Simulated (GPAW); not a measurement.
# SrPb2N2: what the settings do to the optical spectrum, part 2 of 2

Aim: to see which settings the spectrum of SrPb2N2 depends on, and what each costs.

GPAW 26.7.0; DFT, PBE, plane-wave PAW (GPAW data sets), scalar-relativistic, RPA, optical limit.

So far. Step 5 (ALDA kernel): ε∞ along x goes from 10.1 to 10.7, at about the same cost with the bands' step included (this step alone took 70 s, against 56 s). The two runs hold different numbers of directions, so their times don't compare closely. Step 6 (Broadening, 0.5 eV): ε∞ along x goes from 10.1 to 9.84, at about the same cost with the bands' step included (this step alone took 63 s, against 56 s). The two runs hold different numbers of directions, so their times don't compare closely.

### 8. Local-field cutoff, 130 eV (continued)

The Im ε has structure finer than the step of the table below, so its rows give means over 1 eV, whole bins alone (the curve runs from 0 to 15.0 eV). Peaks (eV: height): base run 0.3: 4.76, 1.0: 2.69, 3.0: 6.81, 4.7: 9.31, 8.7: 3.89; local-field cutoff, 130 eV 0.3: 4.74, 1.0: 2.65, 3.0: 6.77, 4.7: 9.27, 8.7: 3.92.

The runs together. Table of Im ε by photon energy; means over each step:

| photon energy (eV) | base run | local-field cutoff, 130 eV |
| --- | --- | --- |
| 1 | 1.80 | 1.78 |
| 2 | 3.48 | 3.43 |
| 3 | 5.49 | 5.45 |
| 4 | 5.85 | 5.82 |
| 5 | 7.79 | 7.79 |
| 6 | 4.37 | 4.38 |
| 7 | 3.51 | 3.51 |
| 8 | 3.01 | 3.00 |
| 9 | 3.40 | 3.41 |
| 10 | 2.65 | 2.66 |
| 11 | 1.54 | 1.55 |
| 12 | 1.03 | 1.04 |
| 13 | 0.660 | 0.662 |
| 14 | 0.664 | 0.664 |

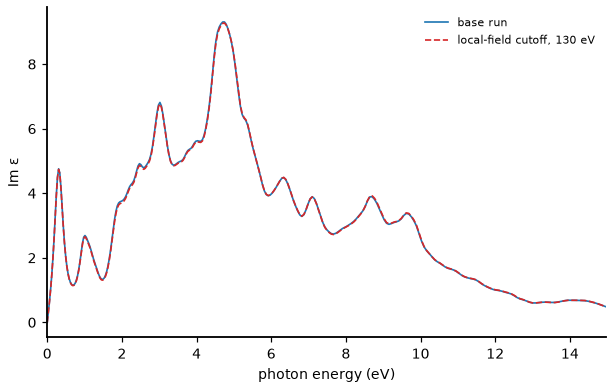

Im ε against photon energy.

ε∞ along z stays at 12.1, at about the same cost with the bands' step included (this step alone took 1.8 min, against 56 s). The two runs hold different numbers of directions, so their times don't compare closely.

### 9. Bootstrap kernel with scissors of 0.5 eV

The bootstrap kernel takes its long-range strength from the dielectric function itself, with no typed parameter.

This step: DFT, PBE, plane-wave PAW (GPAW data sets), scalar-relativistic, linear-response TDDFT with the bootstrap kernel, optical limit (GPAW 26.7.0).

Contents of df.py:

```python
from gpaw.response.df import DielectricFunction

df = DielectricFunction('full.gpw', frequencies={'type': 'nonlinear', 'domega0': 0.03, 'omega2': 8},
                        ecut=80,
                        eta=0.15,
                        nbands=59,
                        eshift=0.5,
                        txt='df.txt')
for direction in ['x']:
    df.get_dielectric_function(xc='Bootstrap', direction=direction, filename=f'df_{direction}.csv')
```

Command:

```
OMP_NUM_THREADS=1 python df.py
```

Numbers of over 12 decimals in the logs are rounded to 6 here.

What it wrote:

```text
Using integrator: PointIntegrator
NonLinearFrequencyDescriptor(from 0.000 to 58.017 eV, 484 points)
Nonperiodic BCs:  [False False False]
Using integrator: PointIntegrator
NonLinearFrequencyDescriptor(from 0.000 to 58.017 eV, 484 points)
Nonperiodic BCs:  [False False False]

Calculating chi0 body with:
    Ground state adapter containing:
    Number of spins: 1
    Number of kpoints: 864
    Number of irreducible kpoints: 100
    Number of completely occupied states: 24
    Number of partially occupied states: 24

    Linear response parametrization:
    q_c: [0.0, 0.0, 0.0]
[...]
Calculating chi0 optical extensions with:
    Ground state adapter containing:
    Number of spins: 1
    Number of kpoints: 864
    Number of irreducible kpoints: 100
    Number of completely occupied states: 24
    Number of partially occupied states: 24

    Linear response parametrization:
    Number of frequency points: 484
    Planewave cutoff: 80.0
    Number of bands: 59
    Number of planewaves: 187
    Broadening (eta): 0.15
Integrating chi0 head and wings.

Symmetries of q_c:
    Direct symmetries (Uq -> q): 12
    Indirect symmetries (TUq -> q): 0
In total 12 allowed symmetries.

100 groups of equivalent kpoints. 88.425926% reduction.

Integral kind: spectral function wings
```

Elapsed: 67 s, on 1 thread of Intel Xeon Platinum 8488C (Sapphire Rapids), shared host; peak memory 1.1 GiB.

Read-outs, printed or worked out from the files:

| Quantity | Value |
| --- | --- |
| electronic dielectric constant ε∞ along x | 9.794 |

The runs together. Im ε against photon energy; read off at these points:

```csv
photon energy (eV),base run,bootstrap kernel with scissors of 0.5 eV
0.0,0,0
1.0,0.805,0.277
2.0,4.44,2.18
3.0,9.87,8.12
3.6,13.1,11.2
4.0,12.6,14.9
5.0,9.75,11.9
6.0,7.22,5.77
7.0,4.33,4.76
8.0,2.44,2.74
9.0,1.95,1.93
10.0,1.77,1.88
11.0,1.03,1.32
12.0,0.887,0.963
13.0,0.765,0.761
14.0,0.707,0.699
```

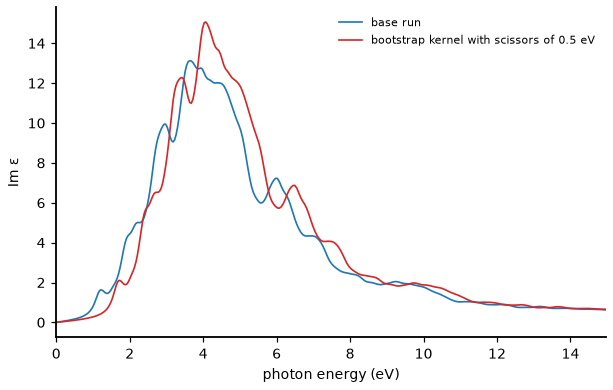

Im ε, plotted against photon energy.

ε∞ along x goes from 10.1 to 9.79, at about the same cost with the bands' step included (this step alone took 67 s, against 56 s). Kernel and scissors change together here, so their effects are mixed. The two runs hold different numbers of directions, so their times don't compare closely.

### 10. Runs side by side

Missteps, static runs and runs along another axis are left out of this table.

Times include the step that made the bands; memory is that of the last step alone.

Times are for 1 thread of Intel Xeon Platinum 8488C (Sapphire Rapids), shared host. Results by setting:

```csv
no.,run,electronic dielectric constant ε∞ along x,time,memory (GiB)
1,"dielectric function, RPA",10.05,5.4 min,1.1
2,ALDA kernel,10.72,5.6 min,2.3
3,"broadening, 0.5 eV",9.841,5.5 min,1.0
4,bootstrap kernel with scissors of 0.5 eV,9.794,5.5 min,1.1
```

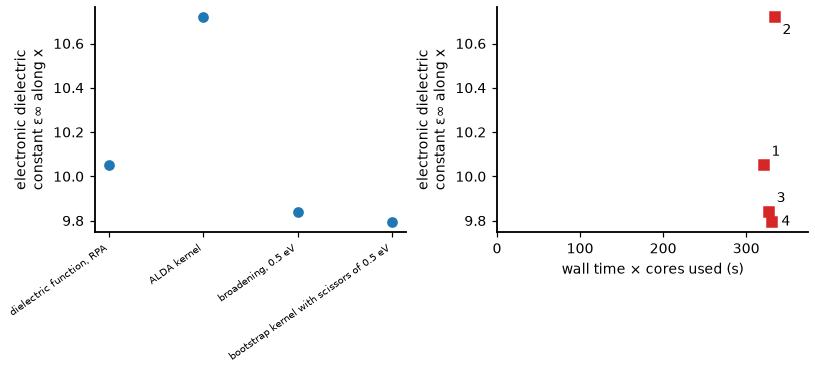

The series as plots; the last panel sets the first result against cost, with the runs numbered as in the table.

### 11. Results

```yaml
electronic_dielectric_constant_eps_infinity_mean_over_x_y_and_z_by_symmetry_where_fewer_were_run_rpa: 10.7
```

What this shows: ε∞, missteps apart, moves most in “ALDA kernel, E ∥ x” (+7 %), “bootstrap kernel with scissors of 0.5 eV, E ∥ x” (-3 %) and “broadening, 0.5 eV, E ∥ x” (-2 %). It changes by under 1 % in “local-field cutoff, 130 eV, E ∥ z”. On the mesh the gap is 0.31 eV and the least direct gap 0.31 eV. Across the runs of step 10 the electronic dielectric constant ε∞ along x runs from 9.79 (bootstrap kernel with scissors of 0.5 eV) to 10.7 (ALDA kernel). In the base spectrum excitons and phonon-assisted transitions are missing; PBE gaps are as a rule too small, which pulls the onset down and ε∞ up, while the missing spin-orbit coupling works the other way with such heavy atoms. Long-range and bootstrap kernels model the attraction of electron and hole only roughly. Spin-orbit coupling is left out although heavy atoms are present. In the base run the sum runs over mesh points 0.17 Å⁻¹ apart with no interpolation, so peaks are partly noise of the mesh; over so small a direct gap single mesh points weigh heavily, so ε∞, n and their changes from run to run can be far off.

[Machine, clock and banner lines and Python warnings are left out of the logs.]

[Logs are printed without paths, hosts, clocks, repeated set-up lines and the standing remarks that a program may print on its own settings, such as how far it seeks lower states.]

[Hosts, paths, dates, database ids (printed as entryN), source tags and the programs' standing remarks are cut or masked in the printed files.]
